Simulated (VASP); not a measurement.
# Band structure of MoSi₂, by element

MoSi₂, tetragonal, space group I4/mmm (No. 139), with a = 3.178 Å and c = 7.790 Å. Computed with PBE in VASP (10 × 10 × 10 k-points). The size of the dots shows how much of each state lies on each element, as shares of the weight projected on atoms.

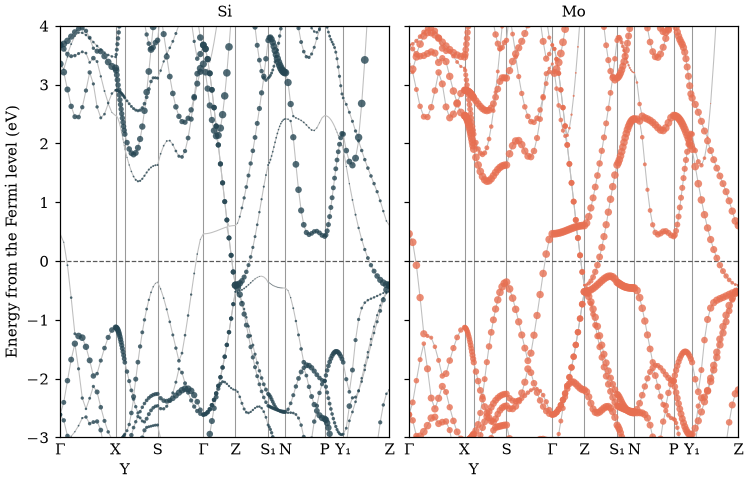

Within 0.3 eV of the Fermi level the states on these lines have 76 % of their weight on Mo and 24 % on Si. The run leaves out spin–orbit coupling, which splits some of these bands by up to a few tenths of an eV.

Measured cost: 67 s on 2 MPI ranks of AMD EPYC 7R43 (Zen 3), shared host (VASP, SCF and bands, PBE+D3(BJ), Si2Mo, 3 atoms, k-mesh 10×10×10, cutoff 400 eV).
